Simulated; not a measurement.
# Si_Ga in Ga2O3 (C2/m), charge 0

Aim: the structure, spin and electronic states of Si_Ga in Ga2O3 (C2/m) with charge 0. The model is a cell of 120 host atoms with 1 Ga taken out and 1 Si put in.

Calculated with an electronic-structure code; plane-wave PAW DFT, r2SCAN; relaxation and single points of a defect supercell.

## 1. The starting structure

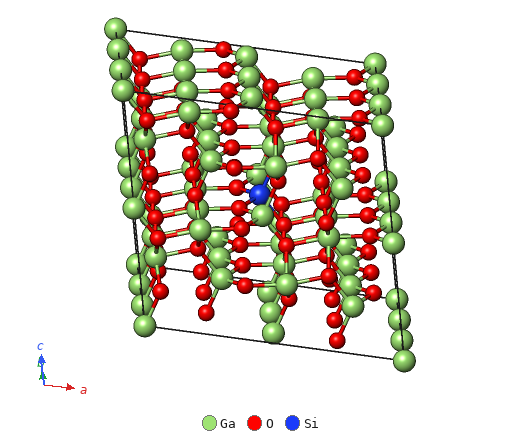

The starting structure, seen slightly off an axis (gallium green, oxygen red, silicon blue). Bonds to atoms that aren't drawn are left out. Some periodic images of atoms are drawn too.

The cell holds 120 atoms: 47 Ga, 72 O and 1 Si. Its edges and angles: a = 12.253 Å, b = 9.117 Å, c = 11.616 Å, α = 90.0°, β = 103.8°, γ = 90.0°. It derives from Ga2O3 (space group C2/m). Nearest the centre at fractional (0.591, 0.500, 0.397): Si48 at 0.00 Å, O78 at 1.83 Å, O90 at 1.84 Å, O50 at 1.84 Å, O56 at 1.87 Å, Ga88 at 3.04 Å, Ga8 at 3.04 Å, Ga42 at 3.28 Å.

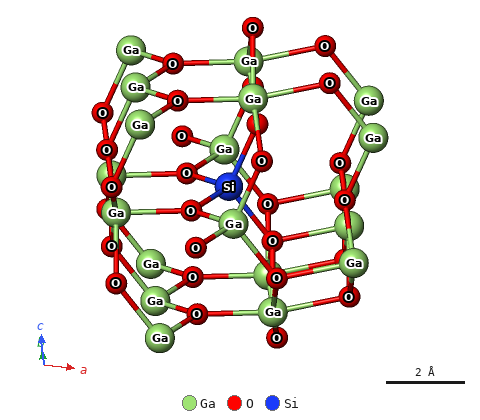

The atoms within 5 Å of the centre.

The host's dielectric constants go in as inputs: (4.07, 4.18, 4.18) for the electrons alone, principal values (10.78, 10.83, 13.86) with the ions, computed on the host (DFPT, PBEsol, on the r2SCAN cell), and a cell off the functional's own equilibrium shifts the ionic part.

The cell's shortest repeat is 9.1 Å.

Spin is on, and the cell's moment is fixed at 1 μB.

## 2. Geometry, r2SCAN

Each atom starts 0.05 Å or so off its site in a random direction: a symmetric start keeps its symmetry, and would miss off-centre moves and Jahn–Teller distortions. Forces are taken at one point at (¼, ¼, ¼). The electron count is odd, so at least one spin is unpaired; this run locks the moment at 1 μB.

Input file q0_M1.relax/input.yaml:

```yaml
crystal:
  lattice:
    - [12.25319083, 0.0, -0.00523009]
    - [0.0, 9.11688287, 0.0]
    - [-2.76692459, 0.0, 11.28190484]
  atoms:
    - { symbol: Ga, position: [0.34129147, 0.0, 0.34277278] }
    - { symbol: Ga, position: [0.84129147, 0.16666667, 0.34277278] }
[... 2 atom lines left out ...]
    - { symbol: Ga, position: [0.4094761, 0.16666667, 0.10259635] }
[... 2 atom lines left out ...]
    - { symbol: Ga, position: [0.5905239, 0.16666667, 0.39740365] }
[... 1 atom line left out ...]
    - { symbol: O, position: [0.503746, 0.0, 0.37190185] }
[... 2 atom lines left out ...]
    - { symbol: O, position: [0.32666853, 0.16666667, 0.21823812] }
[... 2 atom lines left out ...]
    - { symbol: O, position: [0.67333147, 0.16666667, 0.28176188] }
[... 2 atom lines left out ...]
    - { symbol: O, position: [0.33580996, 0.16666667, 0.44544077] }
[... 18 atom lines left out ...]
    - { symbol: O, position: [0.66419004, 0.16666667, 0.55455923] }
[... 2 atom lines left out ...]
    - { symbol: Ga, position: [0.34129147, 0.33333333, 0.34277278] }
    - { symbol: Ga, position: [0.84129147, 0.5, 0.34277278] }
[... 1 atom line left out ...]
    - { symbol: Ga, position: [0.65870853, 0.33333333, 0.15722722] }
    - { symbol: Ga, position: [0.4094761, 0.5, 0.10259635] }
[... 2 atom lines left out ...]
    - { symbol: Si, position: [0.5905239, 0.5, 0.39740365] }
[... 1 atom line left out ...]
    - { symbol: O, position: [0.503746, 0.33333333, 0.37190185] }
    - { symbol: O, position: [0.496254, 0.33333333, 0.12809815] }
[... 1 atom line left out ...]
    - { symbol: O, position: [0.32666853, 0.5, 0.21823812] }
    - { symbol: O, position: [0.82666853, 0.33333333, 0.21823812] }
[... 1 atom line left out ...]
    - { symbol: O, position: [0.67333147, 0.5, 0.28176188] }
[... 1 atom line left out ...]
    - { symbol: O, position: [0.66419004, 0.5, 0.05455923] }
    - { symbol: O, position: [0.33580996, 0.5, 0.44544077] }
    - { symbol: O, position: [0.83580996, 0.33333333, 0.44544077] }
[... 3 atom lines left out ...]
    - { symbol: Ga, position: [0.65870853, 0.33333333, 0.65722722] }
    - { symbol: Ga, position: [0.4094761, 0.5, 0.60259635] }
    - { symbol: Ga, position: [0.9094761, 0.33333333, 0.60259635] }
[... 4 atom lines left out ...]
    - { symbol: O, position: [0.496254, 0.33333333, 0.62809815] }
[... 2 atom lines left out ...]
    - { symbol: O, position: [0.82666853, 0.33333333, 0.71823812] }
[... 1 atom line left out ...]
    - { symbol: O, position: [0.67333147, 0.5, 0.78176188] }
[... 1 atom line left out ...]
    - { symbol: O, position: [0.66419004, 0.5, 0.55455923] }
[... 2 atom lines left out ...]
    - { symbol: Ga, position: [0.34129147, 0.66666667, 0.34277278] }
    - { symbol: Ga, position: [0.84129147, 0.83333333, 0.34277278] }
[... 1 atom line left out ...]
    - { symbol: Ga, position: [0.65870853, 0.66666667, 0.15722722] }
    - { symbol: Ga, position: [0.4094761, 0.83333333, 0.10259635] }
[... 2 atom lines left out ...]
    - { symbol: Ga, position: [0.5905239, 0.83333333, 0.39740365] }
[... 1 atom line left out ...]
    - { symbol: O, position: [0.503746, 0.66666667, 0.37190185] }
    - { symbol: O, position: [0.496254, 0.66666667, 0.12809815] }
[... 1 atom line left out ...]
    - { symbol: O, position: [0.32666853, 0.83333333, 0.21823812] }
    - { symbol: O, position: [0.82666853, 0.66666667, 0.21823812] }
[... 1 atom line left out ...]
    - { symbol: O, position: [0.67333147, 0.83333333, 0.28176188] }
[... 2 atom lines left out ...]
    - { symbol: O, position: [0.33580996, 0.83333333, 0.44544077] }
    - { symbol: O, position: [0.83580996, 0.66666667, 0.44544077] }
[... 3 atom lines left out ...]
    - { symbol: Ga, position: [0.65870853, 0.66666667, 0.65722722] }
[... 1 atom line left out ...]
    - { symbol: Ga, position: [0.9094761, 0.66666667, 0.60259635] }
[... 4 atom lines left out ...]
    - { symbol: O, position: [0.496254, 0.66666667, 0.62809815] }
[... 2 atom lines left out ...]
    - { symbol: O, position: [0.82666853, 0.66666667, 0.71823812] }
[... 3 atom lines left out ...]
    - { symbol: O, position: [0.66419004, 0.83333333, 0.55455923] }
[... 1 atom line left out ...]
    - { symbol: O, position: [0.83580996, 0.66666667, 0.94544077] }
  host:
    repeats: [1, 3, 2]
    atoms:
      - { symbol: Ga, position: [0.34129147, 0.0, 0.68554557] }
      - { symbol: Ga, position: [0.84129147, 0.5, 0.68554557] }
      # ... 18 more atoms of the perfect host
basis:
  ecutwfc: 500
  xc_grid: 2
hamiltonian:
  xc: r2scan
  pseudopotentials: { kind: paw, paw: { folder: soft_1 } }
kpoints:
  mp_grid: { grid: [1, 1, 1], shift: [0.25, 0.25, 0.25] }
magnetization:
  spin_polarized: true
  initial_magnetization: 1
  spin_locking: { lock_magnetization: hard }
scf:
  occupations: { method: fixed }
  max_iter: 80
output:
  forces: true
  charged_corrections:
    epsilon: [4.07, 4.18, 4.18]
    static_epsilon: [[11.02, 0.0, -0.83], [0.0, 10.83, 0.0], [-0.83, 0.0, 13.62]]
    defect_position: [0.590524, 0.5, 0.397404]
relax:
  f_tol: 0.02
  max_steps: 80
  random_displacement: { amplitude: 0.05, seed: 637 }
checkpoint:
  write: "../q0_M1.relax.run"
  compress: false
  write_wavefunctions: true
  write_every: 100000
```

On the command line:

```console
$ dft run input.yaml --threads 32 --pin off --max-ram 56524MiB --backend cuda --events-out ev --progress --plain --runs-dir out --max-vram 78GiB
```

Log:

```text
Warning: This run holds its total moment fixed (magnetization.spin_locking.lock_magnetization: hard) and mixes its density by anderson or broyden (scf.mixing.algorithm, typed or taken by auto). Slabs  [...]
Engine: dft, aarch64-unknown-linux-gnu
[...]
Pseudopotential: Ga, paw, valence charge 13, recommended cutoff 500 eV (meta_gga), soft_1/Ga.paw
Pseudopotential: O, paw, valence charge 6, recommended cutoff 500 eV (meta_gga), soft_1/O.paw
Pseudopotential: Si, paw, valence charge 4, recommended cutoff 500 eV (meta_gga), soft_1/Si.paw
Functional definition: r2SCAN
[...]
Crystal: 120 atoms, lattice volume = 1260.180 Å³
Basis set: ecut = 500 eV, 32007 PW (Γ), exchange–correlation on 180×144×180 points (8 copies of the dense FFT grid, shifted against one another)
Bands: 644, of which v1, the nominal top of the filled ones, is band 524 counted from 1 (523 counted from 0)
[...]
k-points: 1
[...]
Functional: x = r2scan, c = r2scan; τ floored in thin density (d = 2e-4 eV/Å³)
SCF iter   1: F=—  HF=-219807.124931 eV  |F-HF|=—  |Δ(HF+E_count)|=         —  Δρ=6.64e-2 (↑6.46e-2 ↓6.64e-2)  dr2=1.13e2  dr2_τ=2.01e0  dr2_m=1.19e-2  M=1.000 μB ∫|m|=1.076 μB  β_m=1.20  ethr=3.10e-3 [...]
[...]
spin=Collinear: Resta preconditioning applied to the charge; magnetization (m = ρ↑ − ρ↓) channel mixes plain (no charge-response kernel on spin).
SCF iter   2: F=—  HF=-219789.901364 eV  |F-HF|=—  |Δ(HF+E_count)|=    1.72e1  Δρ=4.39e-2 (↑4.39e-2 ↓4.37e-2)  dr2=5.02e1  dr2_τ=1.70e-1  dr2_m=5.85e-4  M=1.000 μB ∫|m|=1.129 μB  β_m=1.20  ethr=3.10e- [...]
[...]
SCF 1 converged in 13 iterations: F = -219779.309848 eV  dr2 = 1.60e-6
[...]
SCF 2 converged in 7 iterations: F = -219781.986216 eV  dr2 = 7.22e-5
[...]
SCF 7 converged in 2 iterations: F = -219784.015063 eV  dr2 = 1.36e-9
[...]
```

It took 17 s on 1 × NVIDIA GB200 with 32 threads of Arm Neoverse V2, shared host; peak memory 4 GiB.

Relaxation path:

| step | energy less that of the first step (eV) | largest force component (eV/Å) |
| --- | --- | --- |
| 1 | 0.0000 | 4.0229 |
| 2 | -2.6764 | 3.1120 |
| 3 | -4.5093 | 0.5282 |
| 4 | -4.6708 | 0.2747 |
| 5 | -4.7046 | 0.0627 |
| 6 | -4.7052 | 0.0110 |

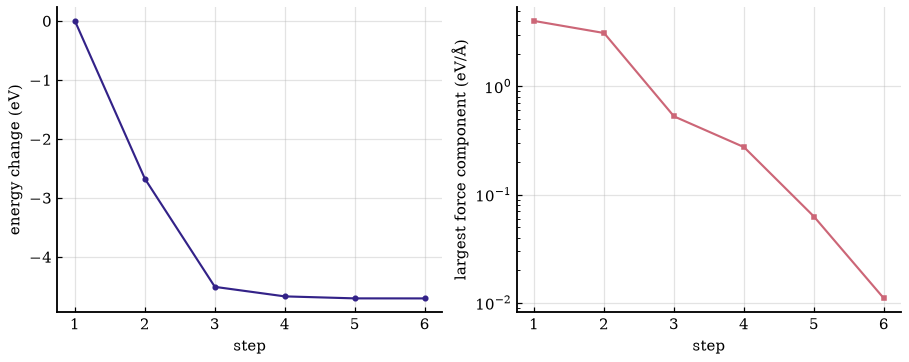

Energy and largest force along the relaxation.

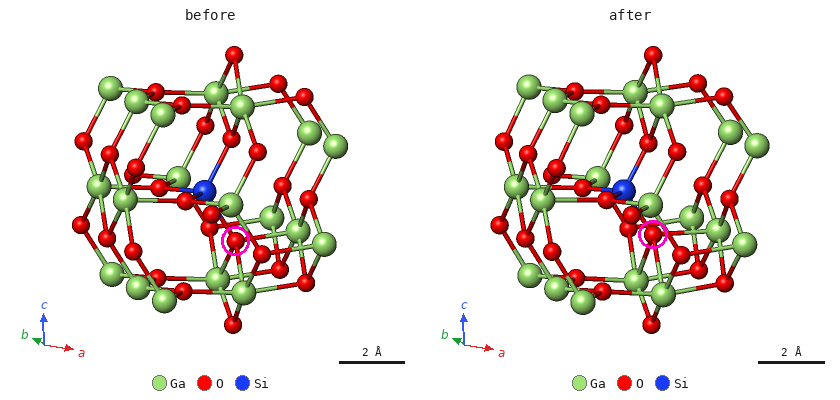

Before and after: the atoms that start within 5 Å of the centre. O56, which moves most, is ringed if it is among them.

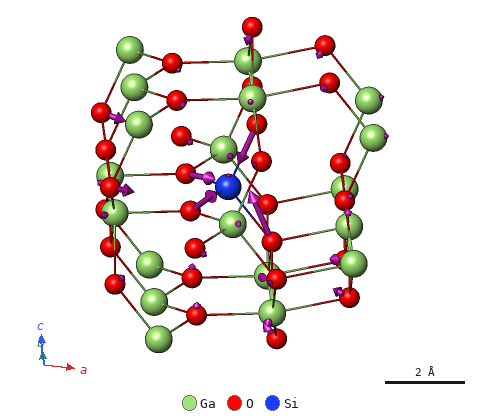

Displacements in the relaxation from the typed sites near the centre, exaggerated, the mean shift taken out; the longest in the cell stands for 0.23 Å.

The atoms that moved most (Å, from the sites as typed, ahead of the random displacement, the mean shift of all atoms taken out):

| atom | dx | dy | dz | length |
| --- | --- | --- | --- | --- |
| O56 | -0.117 | 0.001 | 0.195 | 0.228 |
| O50 | 0.100 | 0.151 | 0.039 | 0.186 |
| O90 | 0.100 | -0.150 | 0.040 | 0.185 |
| O78 | -0.045 | 0.000 | -0.167 | 0.173 |
| O19 | 0.080 | 0.022 | -0.012 | 0.083 |
| O99 | 0.079 | -0.020 | -0.011 | 0.083 |
| O58 | -0.045 | -0.001 | 0.041 | 0.060 |
| O94 | -0.045 | -0.034 | 0.009 | 0.057 |

The largest force component ends at 0.0110 eV/Å, within the tolerance of 0.02 eV/Å. The energy fell by 4.71 eV, counted from the randomly displaced start.

Neighbours of Si48 at the end:

| atom | distance (Å) |
| --- | --- |
| O78 | 1.646 |
| O50 | 1.654 |
| O90 | 1.654 |
| O56 | 1.659 |
| Ga8 | 3.020 |
| Ga88 | 3.021 |
| Ga42 | 3.273 |
| O59 | 3.288 |
| Ga104 | 3.296 |
| Ga64 | 3.296 |
| O100 | 3.305 |
| O60 | 3.306 |
| Ga41 | 3.346 |
| Ga81 | 3.346 |

## 3. Levels and charges at this geometry

Defect states can disperse in a cell of this size, so the energy is taken again at a 2×2×2 shifted mesh, on the relaxed structure. This run also reports how far each state near the gap is spread, and the spin density at the nuclei.

The sampling is now a 2×2×2 shifted mesh.

Input file q0_M1.point/input.yaml:

```yaml
crystal:
  checkpoint: "../q0_M1.relax.run"
  host: checkpoint
basis:
  ecutwfc: 500
  xc_grid: 2
hamiltonian:
  xc: r2scan
  pseudopotentials: { kind: paw, paw: { folder: soft_1 } }
kpoints:
  mp_grid: { grid: [2, 2, 2], shift: [0.5, 0.5, 0.5] }
magnetization:
  spin_polarized: true
  initial_magnetization: 1
  spin_locking: { lock_magnetization: hard }
scf:
  occupations: { method: fermi_dirac, width: 0.01 }
  max_iter: 80
output:
  forces: true
  eigenvalues: true
  charged_corrections:
    epsilon: [4.07, 4.18, 4.18]
    static_epsilon: [[11.02, 0.0, -0.83], [0.0, 10.83, 0.0], [-0.83, 0.0, 13.62]]
    defect_position: [0.590524, 0.5, 0.397404]
  eigenstates: { localisation: true }
  populations: true
  efg: {}
  band_densities: [{ bands: [v1, v1] }, { bands: [c1, c1] }]
  write_density: true
  write_potential: true
  volumetric_format: npy
  elf: true
checkpoint:
  read: "../q0_M1.relax.run"
  write: "../q0_M1.point.run"
  compress: false
  write_wavefunctions: false
  write_every: 100000
```

Log:

```text
[...]
crystal.checkpoint: the structure is that of <dir>, a `relax` run, at its step 6: its result, under r2scan at a charge of 0 e; 120 atoms read, 0 with a starting moment; crystal.structure_sha256 for th [...]
[...]
Crystal: 120 atoms, lattice volume = 1260.180 Å³
Basis set: ecut = 500 eV, 32007 PW (Γ), exchange–correlation on 180×144×180 points (8 copies of the dense FFT grid, shifted against one another)
Bands: 644, of which v1, the nominal top of the filled ones, is band 524 counted from 1 (523 counted from 0)
[...]
k-points: 4 of 8 (time reversal used)
[...]
SCF 1 converged in 7 iterations: F = -219784.085698 eV  dr2 = 1.02e-8
[...]
SCF converged after 7 iterations
[...]
--- Löwdin populations: 120 sites ---
[...]
spilling = 0.002818 (of n_electrons = 1047.000000)
--- Band densities, each state counted as filled ---
[...]
```

It took 18 s on 1 × NVIDIA GB200 with 32 threads; peak memory 5.2 GiB.

Under r2SCAN at a 2×2×2 shifted mesh the largest force component on this structure is 0.01 eV/Å.

From eigenstates.tsv, first k-point; energies on the run's zero. The participation number counts the atoms that a state is spread over, of 120; bands count from 0.

| spin | band | energy (eV) | occupation | participation | largest share on | share |
| --- | --- | --- | --- | --- | --- | --- |
| down | 517 | 7.477 | 1.00 | 16.9 | O52 | 0.09 |
| down | 518 | 7.483 | 1.00 | 43.9 | O9 | 0.05 |
| down | 519 | 7.513 | 1.00 | 11.7 | O11 | 0.15 |
| down | 520 | 7.542 | 1.00 | 23.6 | O72 | 0.07 |
| down | 521 | 7.553 | 1.00 | 29.0 | O12 | 0.07 |
| down | 522 | 7.582 | 1.00 | 53.6 | O39 | 0.04 |
| down | 523 | 11.524 | 0.00 | 117.4 | Ga68 | 0.01 |
| down | 524 | 12.328 | 0.00 | 114.4 | Ga68 | 0.02 |
| down | 525 | 12.501 | 0.00 | 114.1 | Ga88 | 0.02 |
| down | 526 | 13.155 | 0.00 | 111.9 | Ga68 | 0.02 |
| down | 527 | 13.479 | 0.00 | 100.6 | Ga68 | 0.03 |
| up | 518 | 7.472 | 1.00 | 41.8 | O9 | 0.05 |
| up | 519 | 7.503 | 1.00 | 11.6 | O11 | 0.15 |
| up | 520 | 7.532 | 1.00 | 23.5 | O72 | 0.07 |
| up | 521 | 7.543 | 1.00 | 29.1 | O12 | 0.07 |
| up | 522 | 7.571 | 1.00 | 53.5 | O39 | 0.04 |
| up | 523 | 11.489 | 1.00 | 117.4 | Ga68 | 0.01 |
| up | 524 | 12.294 | 0.00 | 114.3 | Ga68 | 0.02 |
| up | 525 | 12.469 | 0.00 | 113.9 | Ga88 | 0.02 |
| up | 526 | 13.120 | 0.00 | 111.6 | Ga68 | 0.02 |
| up | 527 | 13.443 | 0.00 | 100.2 | Ga68 | 0.03 |
| up | 528 | 13.546 | 0.00 | 100.3 | Ga46 | 0.02 |

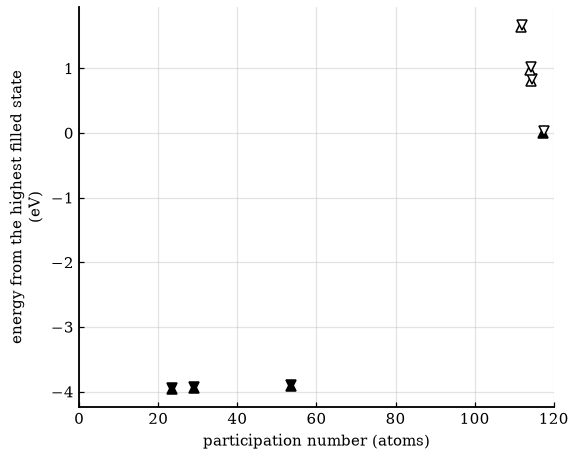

States next to the filling edge at the first k-point: energy against spread. Filled marks are occupied, open marks empty; triangles up and down are the spins.

The atoms' spheres hold 0.49 of the 1 μB, none over 0.01 μB.

Contact couplings A = (2/3) μ0 ge μB gN μN ρs / (2S h), for each element's most abundant magnetic isotope:

| atom | isotope | distance from the centre (Å) | contact spin density (e/Å³) | A (MHz) |
| --- | --- | --- | --- | --- |
| Ga68 | 69Ga | 5.81 | 1.26 | 200.6 |
| Ga44 | 69Ga | 3.48 | 1.21 | 192.2 |
| Ga84 | 69Ga | 3.48 | 1.20 | 191.9 |
| Ga81 | 69Ga | 3.34 | 1.20 | 190.7 |
| Ga41 | 69Ga | 3.34 | 1.20 | 190.6 |
| Ga3 | 69Ga | 6.17 | 1.17 | 186.3 |
| Ga83 | 69Ga | 6.16 | 1.17 | 186.3 |
| Ga104 | 69Ga | 3.31 | 1.16 | 184.4 |
| Ga64 | 69Ga | 3.31 | 1.16 | 184.3 |
| Ga1 | 69Ga | 5.43 | 1.15 | 183.1 |

From the caveats of place-levels on the r2SCAN run of this state at a 2×2×2 shifted mesh, each cut to its opening words:

- charge 0 (1 μB): a band-filling correction moves a carrier to the host's band edge, which changes its energy by -0.606 eV
- charge 0 (1 μB): its displacements don't fall off away from the defect: farther atoms stand 0.012 Å off the host's places
- charge 0 (1 μB): its moments are held at its close (magnetization.spin_locking), by a field of 0.066 eV a Bohr magneton, and its energy and levels are of the state that this [...]
- charge 0 (1 μB): flagged: stability check not made

## 4. Outcome

| Quantity | Value |
| --- | --- |
| charge | 0 |
| total moment | 1.00 μB, locked in the input |
| energy gained in the first finished relaxation of this state as set up | 4.71 eV, from the randomly displaced start |
| largest displacement from the ideal sites | 0.23 Å |
| neighbours of Si48 | O 1.65, O 1.65, O 1.65, O 1.66, Ga 3.02, Ga 3.02 Å |
| move of Si48 off its site | 0.02 Å |
| states at the filling edge | highest filled above lowest empty |

**Reading.** At charge 0 the cell relaxes by 4.71 eV from its start (a figure that depends in part on that start) in its first finished relaxation; after the last one (r2SCAN) atoms stand up to 0.23 Å from the ideal sites. place-levels (r2SCAN) holds charge 0 at 1 μB, and puts (+1/0) at 3.05 eV (with band filling) (no change of the lowest state) and (0/−1) at 3.04 eV (with band filling) (no change of the lowest state) above the valence top, with a gap of 3.04 eV. The energy fell by 4.705 eV from the randomly displaced start; against the sites as typed, O56 ends farthest off, by 0.23 Å, once the mean shift is taken out. Under r2SCAN at a 2×2×2 shifted mesh, the highest filled level lies above the lowest empty one, over k-points or spin channels, under a smearing of 0.01 eV. Under r2SCAN at a 2×2×2 shifted mesh, the place-levels run that reads this state adds a band-filling term of -0.61 eV, which it does where it finds carriers beyond a band edge of the host. Under r2SCAN the spin or a carrier reads as spread out; as far as it is, those hyperfine couplings shrink as the cell grows and aren't those of a centre alone. Limits: r2SCAN makes the gap too small and tends to spread out bound carriers.

[Logs are printed without paths, hosts, clocks, repeated set-up lines and the standing remarks that a program may print on its own settings, such as how far it seeks lower states.]

[Hosts, paths, dates, database ids (printed as entryN), source tags and the programs' standing remarks are cut or masked in the printed files.]

[A defect's name tells the site on which it was built; relaxed atoms can leave that site.]

[For some hosts the program warned that the k-mesh of the response run may be too coarse for force constants and the static dielectric constant; such warnings are not shown here.]
